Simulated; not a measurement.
# BP (F-43m): V_B, q = −1, part 2 of 2

Aim: the structure, spin and electronic states of V_B in BP (F-43m) with charge −1. The model is a cell of 36 host atoms with 1 B taken out.

Plane-wave PAW DFT, r2SCAN; relaxation and single points of a defect supercell at fixed charge in a uniform background.

So far: Starting point; Geometry, r2SCAN.

## 2. Geometry, r2SCAN (continued)

Level of this step: plane-wave PAW DFT, r2SCAN; relaxation of all atoms of a defect supercell at fixed charge in a uniform background; PAW set soft_1.

The steps of the relaxation:

```csv
step,energy less that of the first step (eV),largest force component (eV/Å)
1,0.0000,1.7649
2,-0.7003,0.8868
3,-0.9221,0.2193
4,-0.9378,0.0343
5,-0.9383,0.0173
```

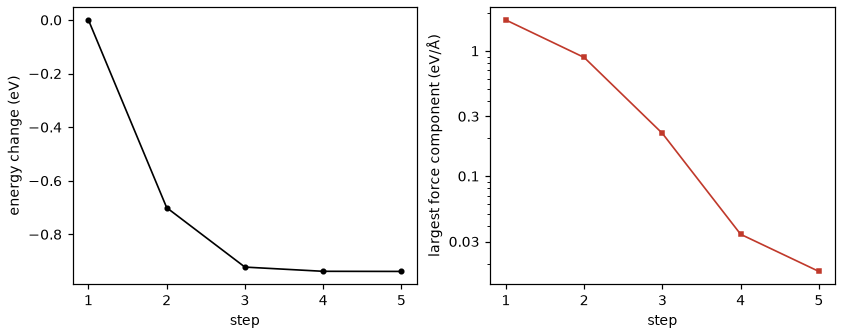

Energy and largest force along the relaxation.

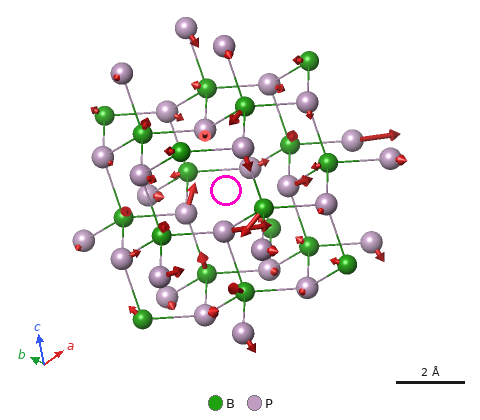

Displacements in the relaxation from the typed sites near the centre, exaggerated, the mean shift taken out; the longest in the cell stands for 0.05 Å. A ring marks the centre wherever it is empty.

The atoms that moved most (Å, from the sites as typed, ahead of the random displacement, the mean shift of all atoms taken out):

```csv
atom,dx,dy,dz,length
P4,-0.026,0.032,0.032,0.052
B23,0.001,-0.035,-0.006,0.036
B27,0.001,-0.006,-0.035,0.035
P10,0.006,0.026,-0.006,0.028
P6,0.006,-0.005,0.026,0.027
P22,-0.008,0.017,0.017,0.025
B32,0.008,0.012,-0.020,0.025
B19,0.008,-0.020,0.012,0.025
```

Final coordinates:

```xyz
35
Lattice="0.0000 4.5364 4.5364 6.8046 0.0000 6.8046 6.8046 6.8046 0.0000" Properties=species:S:1:pos:R:3 pbc="T T T"
B     0.0259   -0.0091   -0.0055
P     3.4013    3.3913    3.3988
B     2.2927    2.2609   -0.0117
P     5.6584    5.6987    3.4259
B     4.5585    4.5236   -0.0085
P     7.9587    7.9296    3.4199
B     2.2896    0.0095    2.2687
P     5.6717    3.4064    5.6496
B     4.5585    2.2645    2.2510
P     7.9585    5.6930    5.6564
B     6.8274    4.5447    2.2720
P    10.2082    7.9361    5.6636
B     4.5617   -0.0042    4.5283
P     7.9408    3.3932    7.9248
B     6.8305    2.2668    4.5230
P    10.2057    5.6712    7.9233
B     9.0941    4.5413    4.5418
P    12.4761    7.9224    7.9382
B     0.0218    2.2441    2.2724
P     3.4149    5.6621    5.6559
B     2.2912    4.5250    2.2525
P     5.6762    7.9520    5.6789
B     4.5515    6.7658    2.2536
P     7.9450   10.2057    5.6735
B     2.2898    2.2609    4.5190
P     5.6766    5.6671    7.9233
B     4.5516    4.5264    4.4932
P     7.9451    7.9462    7.9335
P    10.2147   10.2023    7.9302
B     4.5674    2.2622    6.7939
P     7.9421    5.6630   10.1953
B     6.8264    4.5450    6.7759
P    10.2196    7.9286   10.1943
B     9.0944    6.7913    6.7929
P    12.4814   10.1955   10.1996
```

The largest force component ends at 0.0173 eV/Å, within the tolerance of 0.02 eV/Å. The energy fell by 0.94 eV, counted from the randomly displaced start.

The atoms nearest to the centre after the run:

```csv
atom,distance (Å)
P4,1.942
P10,1.955
P6,1.961
P22,1.974
B9,3.180
B32,3.181
B5,3.183
B19,3.188
B11,3.199
B27,3.204
B23,3.208
B34,3.215
B25,3.218
B17,3.219
B7,3.222
```

## 3. Single point

Defect states can disperse in a cell of this size, so the energy is taken again at a 2×2×2 shifted mesh, on the relaxed structure. This run also reports how far each state near the gap is spread, and the spin density at the nuclei.

The sampling is now a 2×2×2 shifted mesh.

File qm1_M2.point/input.yaml:

```yaml
crystal:
  checkpoint: "../qm1_M2.relax.run"
  host: checkpoint
total_charge: -1
basis:
  ecutwfc: 500
  xc_grid: 2
hamiltonian:
  xc: r2scan
  pseudopotentials: { kind: paw, paw: { folder: soft_1 } }
kpoints:
  mp_grid: { grid: [2, 2, 2], shift: [0.5, 0.5, 0.5] }
magnetization:
  spin_polarized: true
  initial_magnetization: 2
  spin_locking: { lock_magnetization: hard }
scf:
  occupations: { method: fermi_dirac, width: 0.01 }
  max_iter: 80
output:
  forces: true
  eigenvalues: true
  charged_corrections:
    epsilon: 9.31
    static_epsilon: 9.42
    defect_position: [0.5, 0.333333, 0.666667]
  eigenstates: { localisation: true }
  populations: true
  efg: {}
checkpoint:
  read: "../qm1_M2.relax.run"
  write: "../qm1_M2.point.run"
  compress: false
  write_wavefunctions: false
  write_every: 100000
```

Started as:

```sh
dft run input.yaml --threads 4 --pin off --max-ram 7536MiB --backend cpu --events-out ev --progress --plain --runs-dir out
```

Numbers of over 12 decimals in the logs are rounded to 6 here.

Output:

```text
[...]
crystal.checkpoint: the structure is that of <dir>, a `relax` run, at its step 5: its result, under r2scan at a charge of -1 e; 35 atoms read, 0 with a starting moment; crystal.structure_sha256 for this input is
[...]
Crystal: 35 atoms, lattice volume = 420.086 Å³
Basis set: ecut = 500 eV, 10687 PW (Γ), exchange–correlation on 96×144×144 points (8 copies of the dense FFT grid, shifted against one another)
Bands: 107, of which v1, the nominal top of the filled ones, is band 71 counted from 1 (70 counted from 0)
Symmetry: 1 space group operations
[...]
k-points: 4 of 8 (time reversal used)
[...]
Stability of the state it starts from, as read at its close in the collinear treatment: not read, because the mixer in use, unlike msr1, does not test its closes by its own steps (another_mixer); its run was given moments
Starting moments: Σ|m| = 2 μB on 35 of 35 sites; this step starts from the density that it was given
[...]
SCF iter  12: F=-16330.647684 eV  HF=-16330.647684 eV  |F-HF|=1.54e-9  |Δ(HF+E_count)|=   9.97e-9  Δρ=7.78e-7 (↑7.32e-7 ↓7.78e-7)  dr2=7.52e-9  dr2_τ=2.99e-11  dr2_m=2.62e-10  M=2.000 μB ∫|m|=2.078 μB  ethr=1.84e-11  ⟨swp⟩=4.0  Hψ=2064  notcnv=0
SCF 1 converged in 12 iterations: F = -16330.647684 eV  dr2 = 7.52e-9
[...]
this state was not tested for a lower state beside it, because the mixer in use, unlike msr1, does not test its closes by its own steps (another_mixer; see scf.mixing.algorithm and scf.lower_state_search)
SCF converged after 12 iterations
Magnetization: 2.0000 μB (72.0000 up, 70.0000 down)
Absolute magnetization: 2.0791 μB (∫|ρ↑−ρ↓|, with the PAW one-centre terms)
[...]
Per-site moments (μB) at R_I (Å): [(0.000133266, 0.805803), (0.032802, 0.800713), (-0.00147632, 0.807023), [... 32 left out ...]
Free energy (F): -16330.647684 eV
[...]
Internal energy: -16330.647683 eV  (E = F + TS)
E sigma→0 (E₀):  -16330.647684 eV
Entropy (-TS):   -0.000001 eV (-0.000 meV/atom)
Fermi energy:    9.622859 (↑ 10.220101, ↓ 9.507134) eV
[...]
--- Forces (eV/Å), atoms counted from 1 ---
  atom   1  B     -0.35665277     0.00447914     0.01192272
  atom   2  P      0.28907530    -0.04199587    -0.19533000
  [... 1 atom left out ...]
  atom   4  P      0.52036677    -0.48725494    -0.48617282
  atom   5  B     -0.24432938     0.06429400     0.14433595
  atom   6  P     -0.06788680    -0.03987338    -0.09680195
  [... 2 atoms left out ...]
  atom   9  B     -0.24318948     0.13580056     0.06388208
  atom  10  P     -0.06848135    -0.09820561    -0.03162666
  atom  11  B     -0.55188959     0.07567589     0.07880206
  [... 7 atoms left out ...]
  atom  19  B     -0.03254080     0.04676389     0.00500614
  [... 2 atoms left out ...]
  atom  22  P      0.20983859     0.12007968     0.12999475
  [... 4 atoms left out ...]
  atom  27  B     -0.19784250     0.14133131     0.26906564
  [... 4 atoms left out ...]
  atom  32  B     -0.03294684     0.00951592     0.04668034
  [... 3 atoms left out ...]
  max |Σ_I F_I| component: 4.38e-3 eV/Å
--- PAW observables at the nuclei: V_zz in 10²¹ V/m², potentials from the cell's mean, atoms counted from 1 ---
  [... 6 lines on atoms farther from the defect left out ...]
  atom   4  P  V_zz =    -2.940581   η = 0.7789   by run symmetry: allowed
            electrostatic potential = -1495.565668 V   contact ρ = 16088.408439 e/Å³   contact ρ_s (e/Å³): all electrons +1.729201, valence +1.613267
  atom   5  B  V_zz =    +0.220468   η = 0.9682   by run symmetry: allowed
[...]
atom   6  P  V_zz =    -2.754837   η = 0.1104   by run symmetry: allowed
[...]
atom   9  B  V_zz =    +0.219103   η = 0.9775   by run symmetry: allowed
[...]
atom  10  P  V_zz =    -2.764331   η = 0.1092   by run symmetry: allowed
[...]
atom  11  B  V_zz =    +0.257268   η = 0.1885   by run symmetry: allowed
[...]
atom  19  B  V_zz =    -0.246278   η = 0.1525   by run symmetry: allowed
[...]
atom  22  P  V_zz =    -1.399909   η = 0.4737   by run symmetry: allowed
[...]
atom  27  B  V_zz =    -0.270480   η = 0.4071   by run symmetry: allowed
[...]
atom  32  B  V_zz =    -0.245544   η = 0.1542   by run symmetry: allowed
[...]
--- Charged-cell corrections in eV (Makov–Payne, q = -1.000 e, ε = 9.310 of the electrons, 9.420 with the ions) ---
[...]
E_corr1          = +0.289570  (monopole, q²α_M/2εL)
  F Makov-Payne    = n/a  (the rows are of the electrons' constant alone; dft place-levels tells what screens the charge)
[...]
--- Band table (eV; the first three rows and the last of 8) ---
[...]
[... further k-points left out ...]
--- Löwdin populations: 35 sites ---
  site symbol       q [e]    m [muB]
     0      B      3.6456    -0.0001
     1      P      4.2961     0.0700
  [... 1 atom left out ...]
     3      P      4.6095     0.3791
     4      B      3.6413     0.0019
     5      P      4.6172     0.3305
  [... 2 atoms left out ...]
     8      B      3.6410     0.0019
     9      P      4.6176     0.3299
    10      B      3.6255     0.0442
  [... 7 atoms left out ...]
    18      B      3.6366     0.0219
  [... 2 atoms left out ...]
    21      P      4.5678     0.4394
  [... 4 atoms left out ...]
    26      B      3.6530     0.0246
  [... 4 atoms left out ...]
    31      B      3.6366     0.0220
  [... 3 atoms left out ...]
  spilling = 0.008682 (of n_electrons = 142.000000)
```

The job ended after 15 s (4 threads of AMD EPYC 9B45 (Zen 5), shared host; peak memory 1.8 GiB).

Under r2SCAN at a 2×2×2 shifted mesh the largest force component on this structure is 0.55 eV/Å, so it isn't at rest in these settings.

States next to the filling edge at the first k-point, on the run's own zero (eigenstates.tsv). The participation number counts the atoms that a state is spread over, of 35; bands count from 0.

```csv
spin,band,energy (eV),occupation,participation,largest share on,share
down,64,7.194,1.00,31.0,P26,0.04
down,65,7.446,1.00,29.4,P29,0.05
down,66,7.495,1.00,30.3,B23,0.04
down,67,7.899,1.00,28.8,P12,0.05
down,68,8.197,1.00,28.5,B1,0.06
down,69,9.397,1.00,9.0,P4,0.26
down,70,9.834,0.00,6.1,P22,0.34
down,71,10.209,0.00,8.0,P6,0.23
down,72,11.188,0.00,31.4,P29,0.05
down,73,11.431,0.00,30.8,P31,0.06
down,74,11.722,0.00,29.8,P29,0.05
up,66,7.417,1.00,30.2,B13,0.05
up,67,7.767,1.00,27.3,P22,0.06
up,68,8.087,1.00,27.3,B1,0.06
up,69,8.832,1.00,7.6,P4,0.31
up,70,9.113,1.00,8.4,P22,0.29
up,71,9.623,1.00,9.3,P6,0.21
up,72,11.134,0.00,31.9,P29,0.04
up,73,11.380,0.00,31.3,P31,0.05
up,74,11.688,0.00,30.1,P35,0.05
up,75,11.712,0.00,28.9,P31,0.06
up,76,12.012,0.00,30.8,P22,0.05
```

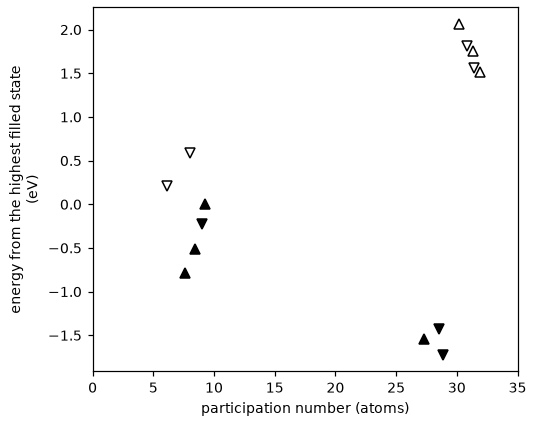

States next to the filling edge at the first k-point: energy against spread. Filled marks are occupied, open marks empty; triangles up and down are the spins.

Under r2SCAN at the first k-point of a 2×2×2 shifted mesh, the highest filled state is spin up, spread over 9 of 35 atoms, and the lowest empty one, 0.21 eV above it, is spin down, spread over 6 of 35 atoms.

Valence electrons by atom (Löwdin), nearest atoms first, with the excess over far atoms of the same element, which can also hold differences between inequivalent host sites (the log counts sites from 0):

```csv
atom,distance from the centre (Å),electrons,excess
P4,1.94,4.610,0.296
P10,1.95,4.618,0.305
P6,1.96,4.617,0.304
P22,1.97,4.568,0.255
B9,3.18,3.641,-0.007
B32,3.18,3.637,-0.012
B5,3.18,3.641,-0.007
B19,3.19,3.637,-0.011
```

The largest moments in the atoms' spheres: P22 0.15, P4 0.13, P6 0.12, P10 0.12, B11 0.04, P2 0.03 μB.

Contact couplings A = (2/3) μ0 ge μB gN μN ρs / (2S h), for each element's most abundant magnetic isotope:

```csv
atom,isotope,distance from the centre (Å),contact spin density (e/Å³),A (MHz)
P22,31P,1.97,2.12,283.9
P6,31P,1.96,2.02,271.1
P10,31P,1.95,2.02,271.0
P4,31P,1.94,1.73,232.0
P20,31P,3.75,0.254,34.1
P33,31P,3.75,0.254,34.1
P2,31P,4.94,0.231,30.9
P16,31P,4.93,0.230,30.9
P14,31P,4.94,0.222,29.8
P28,31P,3.76,0.0803,10.8
```

From the caveats of place-levels on the r2SCAN run of this state at a 2×2×2 shifted mesh, each cut to its opening words:

- charge −1 (2 μB): it parts from the run at its places by a charge that spreads by about 1 Å along one vector (0.9 Å or more is wide), by its potential at epsilon 9.31, taken for [...]
- charge −1 (2 μB): the host's ions (past the first shell or, of a walk that freed a part, those that it held) aren't shown at rest: they stand up to 0.034 Å off their sites, 2.96 [...]
- charge −1 (2 μB): its sublattices stand up to 0.0027 Å off the host's, which by the two runs' forces adds about -0.02 eV to its energy against the host's, and moves the band [...]
- charge −1 (2 μB): flagged: stability check not made

## 4. Outcome

```json
{
  "charge": "−1",
  "total moment": "2.00 μB, locked in the input",
  "energy gained in the first finished relaxation of this state as set up": "0.94 eV, from the randomly displaced start",
  "largest displacement from the ideal sites": "0.05 Å",
  "atoms nearest to the centre": "P 1.94, P 1.95, P 1.96, P 1.97, B 3.18, B 3.18, B 3.18, B 3.19, B 3.20, B 3.20, B 3.21, B 3.21, B 3.22, B 3.22 Å",
  "correction by place-levels, image charge and alignment (r2SCAN)": "0.57 eV",
  "highest filled state at the first k-point": "spin up, spread over 9 of 35 atoms",
  "lowest empty state at the first k-point": "0.21 eV above it, spin down, spread over 6 of 35 atoms"
}
```

**Reading.** At charge −1 the cell relaxes by 0.94 eV from its start (a figure that depends in part on that start) in its first finished relaxation; after the last one (r2SCAN) atoms stand up to 0.05 Å from the ideal sites; at the first k-point the highest filled state is spread over 9 of 35 atoms and the lowest empty one lies 0.21 eV above it. place-levels (r2SCAN) holds charge −1 at 2 μB (lowest) and 0 μB (0.17 eV over the lowest), and puts (0/−1) at 0.52 eV and (−1/−2) at 1.34 eV (no change of the lowest state) above the valence top, with a gap of 1.24 eV. The energy fell by 0.938 eV from the randomly displaced start; against the sites as typed, P4 ends farthest off, by 0.05 Å, once the mean shift is taken out. Against a neutral run at the same places, place-levels reads the difference in charge as wide (1.03 Å where it is widest against the cell, wide from 0.91 Å); the carrier so read can be that of either run. What this leaves open: the images are only 6.4 Å apart; r2SCAN makes the gap too small and tends to spread out bound carriers; force components of up to 0.55 eV/Å remain in a run at the final settings.

[Logs are printed without paths, hosts, clocks, repeated set-up lines and the standing remarks that a program may print on its own settings, such as how far it seeks lower states.]

[Hosts, paths, dates, database ids (printed as entryN), source tags and the programs' standing remarks are cut or masked in the printed files.]

[A defect's name tells the site on which it was built; relaxed atoms can leave that site.]

[For some hosts the program warned that the k-mesh of the response run may be too coarse for force constants and the static dielectric constant; such warnings are not shown here.]
